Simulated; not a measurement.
**Run report: AlRu, geometry relaxation (part 1 of 2)**

AlRu (2 atoms in the cell), computed with DFT r2SCAN, scalar-relativistic, plane waves, PAW, no spin polarisation.

The structure was made by swapping elements on the sites of another compound; it need not be a known phase. It belongs to a series of runs on one base structure; here: Ti -> Ru on all its sites, cell and atoms relaxed. Figures and captions count atoms from 1; the log counts them from 0 in places.

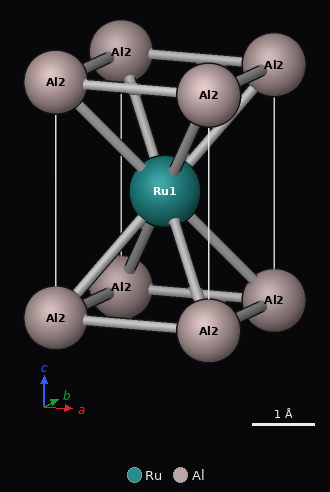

Fig. 1: The structure as given in the input (ball-and-stick view of the cell of the calculation, seen slightly off an axis; atoms are numbered from 1 in the order of the input). An atom can appear more than once, as a periodic image.

## Summary

- outcome: converged
- space group (tolerance 0.01 Å): P4/mmm (123) → Pm-3m (221)
- electrons treated: 19
- free energy: −6432.5502 eV
- Fermi energy: 16.157 eV
- gap on the k-point mesh: none (metallic)
- pressure: −0.01 GPa
- final volume: 26.53 Å³
- largest force (length of the vector) at the end: under 0.001 eV/Å
- final cell: a = 2.983 Å, b = 2.983 Å, c = 2.982 Å, α = 90.00°, β = 90.00°, γ = 90.00°
- hardware: 1 thread of Intel Xeon @ 2.50GHz (Skylake/Cascade Lake), 189 GiB of memory available, shared host
- wall time: 4.1 min
- peak memory: 0.51 GiB

## Input
```yaml
crystal:
  lattice:
    - [2.7143570925, 0.0, 0.0]
    - [0.0, 2.7143570925, 0.0]
    - [0.0, 0.0, 3.9276025477]
  atoms:
    - { symbol: Ru, position: [0.5, 0.5, 0.5] }
    - { symbol: Al, position: [0.0, 0.0, 0.0] }
basis:
  ecutwfc: 500
kpoints:
  mp_grid: { grid: [16, 16, 10] }
hamiltonian:
  xc: r2scan
scf:
  occupations: { method: gaussian, width: 0.1 }
output:
  forces: true
  stress: true
  eigenvalues: true
relax:
  adjacent_minimum: "off"
  f_tol: 0.01
  max_steps: 60
  cell: { stress_tol: 0.1 }
```

Run as:
```bash
dft run input.yaml --threads 1 --pin off --max-ram 2560MiB --backend cpu --events-out ev --progress --plain --runs-dir out
```

## Log
```
Engine: dft, x86_64-unknown-linux-gnu
Pseudopotentials: kind: paw
Pseudopotential: Ru, paw, valence charge 16, recommended cutoff 500 eV (meta_gga), Ru.paw
Pseudopotential: Al, paw, valence charge 3, recommended cutoff 500 eV (meta_gga), Al.paw
Functional definition: r2SCAN
  parameter k0 = 0.174
  parameter k1 = 0.065
  parameter a1 = 4.9479
  exchange = r2scan_x(k0 = k0, k1 = k1, a1 = a1)
  correlation = r2scan_c
Crystal: 2 atoms, lattice volume = 28.938 Å³
Basis set: ecut = 500 eV, 707 PW (Γ), exchange–correlation on 80×80×120 points (64 copies of the dense FFT grid, shifted against one another)
Bands: 14, of which v1, the nominal top of the filled ones, is band 10 counted from 1 (9 counted from 0)
Symmetry: 16 space group operations
Space group: P4/mmm (ITA 123), of the structure as read, at distance tolerance 3.1e-5 Å
k-points: 270 of 2560
Non-local potential: Ru, projectors of the file, l = 0: 3, l = 1: 2, l = 2: 2, l = 3: 1
Non-local potential: Al, projectors of the file, l = 0: 2, l = 1: 2, l = 2: 1
PAW form: soft (Blöchl's): semilocal exchange-correlation on the pseudo side does not see the compensation charge
PAW frozen core: Ru, regenerated for the run's functional (the file was generated under x = pbe(κ = 0.804, μ = 0.2195149727645171), c = pbe(β = 0.06672455060314922))
PAW frozen core: Al, regenerated for the run's functional (the file was generated under x = pbe(κ = 0.804, μ = 0.2195149727645171), c = pbe(β = 0.06672455060314922))
PAW one-centre angular grid: Ru, 590 points (default); XC on 160 Gauss nodes
PAW one-centre angular grid: Al, 302 points (default); XC on 160 Gauss nodes
Initial density: superposition of atomic densities (neutral atoms: chi_scale 0, normalization atom), corrected by the library's trained network
Initial wavefunctions: pseudopotential atomic-orbital guess
Functional: x = r2scan, c = r2scan; τ floored in thin density (d = 2e-4 eV/Å³)
SCF iter   1: F=—  HF=-6431.684417 eV  |F-HF|=—  |Δ(HF+E_count)|=         —  Δρ=6.45e-3  dr2=9.66e-3  dr2_τ=1.06e-2  ethr=1.77e-3  ⟨swp⟩=5.0  Hψ=19817  notcnv=0
preconditioner: auto → none  [metal: Δε(μ)=0.003 eV  Ē_g=8.597 eV  σ=0.100 eV  W_gap=0.02  n_scr=6 (ndim 8)  ℏωp=22.9 eV  f_vac=0.000  D(μ)=2.22/eV (n_scr^D=28)  sad-step TF]
SCF iter   2: F=—  HF=-6431.698372 eV  |F-HF|=—  |Δ(HF+E_count)|=   1.40e-2  Δρ=4.05e-3  dr2=3.88e-3  dr2_τ=9.40e-5  ethr=5.08e-5  ⟨swp⟩=2.0  Hψ=9307  notcnv=0  defer=44
SCF iter   3: F=—  HF=-6431.697768 eV  |F-HF|=—  |Δ(HF+E_count)|=   6.04e-4  Δρ=1.50e-3  dr2=8.55e-4  dr2_τ=8.93e-5  ethr=2.04e-5  ⟨swp⟩=2.7  Hψ=6060  notcnv=0  defer=44
SCF iter   4: F=—  HF=-6431.697745 eV  |F-HF|=—  |Δ(HF+E_count)|=   2.37e-5  Δρ=1.10e-3  dr2=6.15e-4  dr2_τ=3.77e-5  ethr=4.50e-6  ⟨swp⟩=2.5  Hψ=5689  notcnv=0  defer=44
SCF iter   5: F=—  HF=-6431.697658 eV  |F-HF|=—  |Δ(HF+E_count)|=   8.68e-5  Δρ=4.48e-4  dr2=1.06e-4  dr2_τ=7.62e-7  ethr=3.24e-6  ⟨swp⟩=1.0  Hψ=3733  notcnv=0  defer=44
SCF iter   6: F=—  HF=-6431.697642 eV  |F-HF|=—  |Δ(HF+E_count)|=   1.63e-5  Δρ=9.34e-5  dr2=3.55e-6  dr2_τ=3.68e-8  ethr=5.56e-7  ⟨swp⟩=1.3  Hψ=3912  notcnv=0  defer=44
SCF iter   7: F=—  HF=-6431.697644 eV  |F-HF|=—  |Δ(HF+E_count)|=   2.08e-6  Δρ=9.06e-6  dr2=1.99e-8  dr2_τ=1.30e-9  ethr=5.26e-10  ⟨swp⟩=4.3  Hψ=15748  notcnv=0
SCF iter   8: F=-6431.697644 eV  HF=-6431.697644 eV  |F-HF|=2.86e-10  |Δ(HF+E_count)|=   4.43e-9  Δρ=2.14e-6  dr2=1.31e-9  dr2_τ=4.92e-11  ethr=1.05e-10  ⟨swp⟩=2.0  Hψ=11396  notcnv=0
SCF 1 converged in 8 iterations: F = -6431.697644 eV  dr2 = 1.31e-9
  greatest PAW one-centre occupation: 0.997 electrons in one spin orbital (limit 2), on the Ru atom at site 0 (counted from 0), in its partial waves of l = 1
relax step   1: F+E_penalty+E_count = -6431.69764377 eV  Δ(F+E_penalty+E_count) = +0.000e0 eV  max|allowed force component| = 1.233e-31 eV/Å  Δτ_max = 0.0000 Å  P = -8.293 GPa  Ω = 28.938 Å³  (8 SCF iters, dr2 threshold 1.00e-7 eV, accepted)
Crystal: 2 atoms, lattice volume = 27.716 Å³
Basis set: ecut = 500 eV, 681 PW (Γ), exchange–correlation on 80×80×120 points (64 copies of the dense FFT grid, shifted against one another)
Initial density: handed on by an earlier stage of this run
Initial wavefunctions: those handed on with the density
iter 1 solved again at ethr=3.27e-5 eV; its pass at ethr=3.10e-3 eV (dr2=6.21e-3 eV) is discarded
SCF iter   1: F=—  HF=-6431.792250 eV  |F-HF|=—  |Δ(HF+E_count)|=         —  Δρ=7.32e-3  dr2=6.10e-3  dr2_τ=8.97e-2  ethr=3.27e-5  ⟨swp⟩=2.1  Hψ=27398  notcnv=0
preconditioner: auto → none  [metal: Δε(μ)=0.004 eV  Ē_g=8.973 eV  σ=0.100 eV  W_gap=0.02  n_scr=6 (ndim 8)  ℏωp=23.4 eV  f_vac=0.000  D(μ)=2.32/eV (n_scr^D=28)]
SCF iter   2: F=—  HF=-6431.861723 eV  |F-HF|=—  |Δ(HF+E_count)|=   6.95e-2  Δρ=5.32e-3  dr2=6.23e-3  dr2_τ=5.82e-4  ethr=3.21e-5  ⟨swp⟩=2.0  Hψ=7560  notcnv=0
SCF iter   3: F=—  HF=-6431.860974 eV  |F-HF|=—  |Δ(HF+E_count)|=   7.49e-4  Δρ=3.05e-3  dr2=1.04e-3  dr2_τ=7.84e-5  ethr=3.21e-5  ⟨swp⟩=2.4  Hψ=4968  notcnv=0
SCF iter   4: F=—  HF=-6431.861069 eV  |F-HF|=—  |Δ(HF+E_count)|=   9.50e-5  Δρ=9.02e-4  dr2=5.24e-5  dr2_τ=1.77e-5  ethr=5.45e-6  ⟨swp⟩=2.1  Hψ=5251  notcnv=0
SCF iter   5: F=—  HF=-6431.861083 eV  |F-HF|=—  |Δ(HF+E_count)|=   1.38e-5  Δρ=3.09e-4  dr2=1.08e-5  dr2_τ=4.79e-7  ethr=2.76e-7  ⟨swp⟩=1.0  Hψ=3850  notcnv=0
SCF iter   6: F=—  HF=-6431.861084 eV  |F-HF|=—  |Δ(HF+E_count)|=   8.47e-7  Δρ=9.67e-5  dr2=1.33e-6  dr2_τ=8.71e-8  ethr=5.66e-8  ⟨swp⟩=1.1  Hψ=3886  notcnv=0
SCF iter   7: F=-6431.861084 eV  HF=-6431.861084 eV  |F-HF|=9.26e-9  |Δ(HF+E_count)|=   1.37e-7  Δρ=1.82e-5  dr2=3.66e-8  dr2_τ=2.88e-9  ethr=1.05e-9  ⟨swp⟩=2.9  Hψ=15166  notcnv=0
SCF 2 converged in 7 iterations: F = -6431.861084 eV  dr2 = 3.66e-8
  greatest PAW one-centre occupation: 0.998 electrons in one spin orbital (limit 2), on the Ru atom at site 0 (counted from 0), in its partial waves of l = 1
relax step   2: F+E_penalty+E_count = -6431.86108389 eV  Δ(F+E_penalty+E_count) = -1.634e-1 eV  max|allowed force component| = 9.466e-30 eV/Å  Δτ_max = 0.0000 Å  P = -1.606 GPa  Ω = 27.716 Å³  energy of the carried Pulay correction = +4.651e-4 eV  (7 SCF iters, dr2 threshold 2.00e-7 eV, accepted)
Crystal: 2 atoms, lattice volume = 27.363 Å³
Basis set: ecut = 500 eV, 701 PW (Γ), exchange–correlation on 80×80×120 points (64 copies of the dense FFT grid, shifted against one another)
iter 1 solved again at ethr=7.31e-5 eV; its pass at ethr=3.10e-3 eV (dr2=1.39e-2 eV) is discarded
SCF iter   1: F=—  HF=-6431.955167 eV  |F-HF|=—  |Δ(HF+E_count)|=         —  Δρ=1.47e-2  dr2=1.37e-2  dr2_τ=8.74e-2  ethr=7.31e-5  ⟨swp⟩=1.0  Hψ=27189  notcnv=0
preconditioner: auto → none  [metal: Δε(μ)=0.009 eV  Ē_g=9.127 eV  σ=0.100 eV  W_gap=0.05  n_scr=6 (ndim 8)  ℏωp=23.5 eV  f_vac=0.000  D(μ)=2.01/eV (n_scr^D=20)]
SCF iter   2: F=—  HF=-6432.039808 eV  |F-HF|=—  |Δ(HF+E_count)|=   8.46e-2  Δρ=9.03e-3  dr2=5.83e-3  dr2_τ=2.25e-4  ethr=7.21e-5  ⟨swp⟩=2.0  Hψ=7560  notcnv=0
SCF iter   3: F=—  HF=-6432.044862 eV  |F-HF|=—  |Δ(HF+E_count)|=   5.05e-3  Δρ=6.49e-3  dr2=1.49e-2  dr2_τ=1.25e-3  ethr=3.07e-5  ⟨swp⟩=2.0  Hψ=6621  notcnv=0  recentre
SCF iter   4: F=—  HF=-6432.041868 eV  |F-HF|=—  |Δ(HF+E_count)|=   2.99e-3  Δρ=1.76e-3  dr2=5.35e-4  dr2_τ=4.32e-5  ethr=3.07e-5  ⟨swp⟩=2.3  Hψ=5534  notcnv=0
SCF iter   5: F=—  HF=-6432.041758 eV  |F-HF|=—  |Δ(HF+E_count)|=   1.09e-4  Δρ=3.98e-4  dr2=1.42e-5  dr2_τ=1.91e-6  ethr=2.82e-6  ⟨swp⟩=2.2  Hψ=6566  notcnv=0
SCF iter   6: F=—  HF=-6432.041763 eV  |F-HF|=—  |Δ(HF+E_count)|=   4.38e-6  Δρ=1.20e-4  dr2=1.82e-6  dr2_τ=4.93e-8  ethr=7.50e-8  ⟨swp⟩=2.0  Hψ=4887  notcnv=0
SCF iter   7: F=-6432.041763 eV  HF=-6432.041763 eV  |F-HF|=3.13e-8  |Δ(HF+E_count)|=   1.80e-7  Δρ=3.47e-5  dr2=1.82e-7  dr2_τ=1.02e-8  ethr=1.05e-9  ⟨swp⟩=3.3  Hψ=16411  notcnv=0
SCF 3 converged in 7 iterations: F = -6432.041763 eV  dr2 = 1.82e-7
relax step   3: F+E_penalty+E_count = -6432.04176293 eV  Δ(F+E_penalty+E_count) = -1.807e-1 eV  max|allowed force component| = 3.180e-30 eV/Å  Δτ_max = 0.0000 Å  P = -1.227 GPa  Ω = 27.363 Å³  energy of the carried Pulay correction = +5.909e-4 eV  (7 SCF iters, dr2 threshold 2.00e-7 eV, accepted)
Crystal: 2 atoms, lattice volume = 26.977 Å³
Basis set: ecut = 500 eV, 693 PW (Γ), exchange–correlation on 80×80×120 points (64 copies of the dense FFT grid, shifted against one another)
iter 1 solved again at ethr=4.46e-5 eV; its pass at ethr=3.10e-3 eV (dr2=8.48e-3 eV) is discarded
SCF iter   1: F=—  HF=-6432.182215 eV  |F-HF|=—  |Δ(HF+E_count)|=         —  Δρ=1.13e-2  dr2=8.22e-3  dr2_τ=9.35e-2  ethr=4.46e-5  ⟨swp⟩=1.1  Hψ=27298  notcnv=0
preconditioner: auto → none  [metal: Δε(μ)=0.014 eV  Ē_g=9.285 eV  σ=0.100 eV  W_gap=0.08  n_scr=6 (ndim 8)  ℏωp=23.7 eV  f_vac=0.000  D(μ)=1.34/eV (n_scr^D=14)]
SCF iter   2: F=—  HF=-6432.275406 eV  |F-HF|=—  |Δ(HF+E_count)|=   9.32e-2  Δρ=7.20e-3  dr2=4.08e-3  dr2_τ=2.29e-4  ethr=4.33e-5  ⟨swp⟩=2.0  Hψ=7559  notcnv=0
SCF iter   3: F=—  HF=-6432.277134 eV  |F-HF|=—  |Δ(HF+E_count)|=   1.73e-3  Δρ=3.27e-3  dr2=2.57e-3  dr2_τ=1.99e-4  ethr=2.14e-5  ⟨swp⟩=2.1  Hψ=5329  notcnv=0
SCF iter   4: F=—  HF=-6432.276897 eV  |F-HF|=—  |Δ(HF+E_count)|=   2.37e-4  Δρ=1.25e-3  dr2=3.67e-4  dr2_τ=3.43e-5  ethr=1.35e-5  ⟨swp⟩=2.3  Hψ=5376  notcnv=0
SCF iter   5: F=—  HF=-6432.276844 eV  |F-HF|=—  |Δ(HF+E_count)|=   5.32e-5  Δρ=3.12e-4  dr2=1.90e-5  dr2_τ=4.61e-7  ethr=1.93e-6  ⟨swp⟩=2.4  Hψ=5548  notcnv=0
SCF iter   6: F=—  HF=-6432.276843 eV  |F-HF|=—  |Δ(HF+E_count)|=   8.71e-7  Δρ=7.25e-5  dr2=9.09e-7  dr2_τ=3.47e-8  ethr=9.97e-8  ⟨swp⟩=2.1  Hψ=6295  notcnv=0
SCF iter   7: F=-6432.276843 eV  HF=-6432.276843 eV  |F-HF|=4.01e-9  |Δ(HF+E_count)|=   4.92e-8  Δρ=1.46e-5  dr2=3.70e-8  dr2_τ=2.79e-9  ethr=1.05e-9  ⟨swp⟩=5.0  Hψ=17054  notcnv=0
SCF 4 converged in 7 iterations: F = -6432.276843 eV  dr2 = 3.70e-8
relax step   4: F+E_penalty+E_count = -6432.27684279 eV  Δ(F+E_penalty+E_count) = -2.351e-1 eV  max|allowed force component| = 1.282e-29 eV/Å  Δτ_max = 0.0000 Å  P = -0.798 GPa  Ω = 26.977 Å³  energy of the carried Pulay correction = +7.324e-4 eV  (7 SCF iters, dr2 threshold 2.00e-7 eV, accepted)
Crystal: 2 atoms, lattice volume = 26.381 Å³
Basis set: ecut = 500 eV, 675 PW (Γ), exchange–correlation on 80×80×120 points (64 copies of the dense FFT grid, shifted against one another)
iter 1 solved again at ethr=2.58e-5 eV; its pass at ethr=3.10e-3 eV (dr2=4.91e-3 eV) is discarded
SCF iter   1: F=—  HF=-6432.367776 eV  |F-HF|=—  |Δ(HF+E_count)|=         —  Δρ=6.45e-3  dr2=4.72e-3  dr2_τ=1.08e-1  ethr=2.58e-5  ⟨swp⟩=1.8  Hψ=27805  notcnv=0
preconditioner: auto → none  [metal: Δε(μ)=0.009 eV  Ē_g=9.520 eV  σ=0.100 eV  W_gap=0.05  n_scr=6 (ndim 8)  ℏωp=24.0 eV  f_vac=0.000  D(μ)=1.46/eV (n_scr^D=18)]
SCF iter   2: F=—  HF=-6432.462417 eV  |F-HF|=—  |Δ(HF+E_count)|=   9.46e-2  Δρ=4.66e-3  dr2=2.64e-3  dr2_τ=2.54e-4  ethr=2.48e-5  ⟨swp⟩=2.0  Hψ=7558  notcnv=0
SCF iter   3: F=—  HF=-6432.462752 eV  |F-HF|=—  |Δ(HF+E_count)|=   3.35e-4  Δρ=2.80e-3  dr2=8.42e-4  dr2_τ=7.78e-5  ethr=1.39e-5  ⟨swp⟩=2.3  Hψ=5095  notcnv=0
SCF iter   4: F=—  HF=-6432.463066 eV  |F-HF|=—  |Δ(HF+E_count)|=   3.14e-4  Δρ=1.20e-3  dr2=2.31e-4  dr2_τ=4.19e-5  ethr=4.43e-6  ⟨swp⟩=2.5  Hψ=5875  notcnv=0
SCF iter   5: F=—  HF=-6432.463045 eV  |F-HF|=—  |Δ(HF+E_count)|=   2.07e-5  Δρ=3.91e-4  dr2=3.82e-5  dr2_τ=1.60e-6  ethr=1.22e-6  ⟨swp⟩=1.6  Hψ=4360  notcnv=0
SCF iter   6: F=—  HF=-6432.463040 eV  |F-HF|=—  |Δ(HF+E_count)|=   5.34e-6  Δρ=1.23e-4  dr2=3.27e-6  dr2_τ=1.09e-7  ethr=2.01e-7  ⟨swp⟩=2.1  Hψ=5801  notcnv=0
SCF iter   7: F=-6432.463040 eV  HF=-6432.463040 eV  |F-HF|=1.28e-9  |Δ(HF+E_count)|=   4.88e-9  Δρ=1.78e-5  dr2=4.92e-8  dr2_τ=3.73e-9  ethr=1.05e-9  ⟨swp⟩=3.2  Hψ=16735  notcnv=0
the search or the solves at the SCF's close seem to have found levels that the self-consistency loop had missed (the run counts 1). By its estimate they hold under 1e-12 electrons; where the run keeps them, the occupations were computed again with them
SCF 5 converged in 7 iterations: F = -6432.463040 eV  dr2 = 4.92e-8
relax step   5: F+E_penalty+E_count = -6432.46303982 eV  Δ(F+E_penalty+E_count) = -1.862e-1 eV  max|allowed force component| = 3.205e-30 eV/Å  Δτ_max = 0.0000 Å  P = +2.178 GPa  Ω = 26.381 Å³  energy of the carried Pulay correction = +9.644e-4 eV  (7 SCF iters, dr2 threshold 2.00e-7 eV, accepted)
Crystal: 2 atoms, lattice volume = 26.226 Å³
Basis set: ecut = 500 eV, 691 PW (Γ), exchange–correlation on 80×80×120 points (64 copies of the dense FFT grid, shifted against one another)
iter 1 solved again at ethr=2.52e-5 eV; its pass at ethr=3.10e-3 eV (dr2=4.79e-3 eV) is discarded
SCF iter   1: F=—  HF=-6432.429593 eV  |F-HF|=—  |Δ(HF+E_count)|=         —  Δρ=6.85e-3  dr2=4.89e-3  dr2_τ=1.37e-1  ethr=2.52e-5  ⟨swp⟩=1.9  Hψ=27764  notcnv=0
preconditioner: auto → none  [metal: Δε(μ)=0.016 eV  Ē_g=9.586 eV  σ=0.100 eV  W_gap=0.09  n_scr=6 (ndim 8)  ℏωp=24.0 eV  f_vac=0.000  D(μ)=1.45/eV (n_scr^D=18)]
SCF iter   2: F=—  HF=-6432.546250 eV  |F-HF|=—  |Δ(HF+E_count)|=   1.17e-1  Δρ=4.89e-3  dr2=1.68e-3  dr2_τ=9.28e-5  ethr=2.52e-5  ⟨swp⟩=2.0  Hψ=7562  notcnv=0
SCF iter   3: F=—  HF=-6432.547040 eV  |F-HF|=—  |Δ(HF+E_count)|=   7.90e-4  Δρ=2.29e-3  dr2=3.64e-4  dr2_τ=3.19e-5  ethr=8.82e-6  ⟨swp⟩=1.1  Hψ=3881  notcnv=0
SCF iter   4: F=—  HF=-6432.547406 eV  |F-HF|=—  |Δ(HF+E_count)|=   3.65e-4  Δρ=1.27e-3  dr2=5.37e-4  dr2_τ=4.70e-5  ethr=1.91e-6  ⟨swp⟩=2.1  Hψ=6011  notcnv=0
SCF iter   5: F=—  HF=-6432.547285 eV  |F-HF|=—  |Δ(HF+E_count)|=   1.20e-4  Δρ=1.77e-4  dr2=4.11e-6  dr2_τ=3.11e-7  ethr=1.91e-6  ⟨swp⟩=2.3  Hψ=5309  notcnv=0
SCF iter   6: F=—  HF=-6432.547285 eV  |F-HF|=—  |Δ(HF+E_count)|=   1.68e-7  Δρ=1.87e-5  dr2=2.53e-8  dr2_τ=1.94e-8  ethr=1.05e-9  ⟨swp⟩=4.2  Hψ=19597  notcnv=0
SCF iter   7: F=-6432.547285 eV  HF=-6432.547285 eV  |F-HF|=1.29e-9  |Δ(HF+E_count)|=   4.19e-8  Δρ=3.59e-6  dr2=8.95e-10  dr2_τ=6.44e-10  ethr=1.33e-10  ⟨swp⟩=2.0  Hψ=13276  notcnv=0
SCF 6 converged in 7 iterations: F = -6432.547285 eV  dr2 = 8.95e-10
relax step   6: F+E_penalty+E_count = -6432.54728511 eV  Δ(F+E_penalty+E_count) = -8.425e-2 eV  max|allowed force component| = 3.106e-30 eV/Å  Δτ_max = 0.0000 Å  P = +2.571 GPa  Ω = 26.226 Å³  energy of the carried Pulay correction = +1.012e-3 eV  (7 SCF iters, dr2 threshold 2.00e-7 eV, accepted)
Crystal: 2 atoms, lattice volume = 26.611 Å³
iter 1 solved again at ethr=5.09e-6 eV; its pass at ethr=3.10e-3 eV (dr2=9.68e-4 eV) is discarded
```
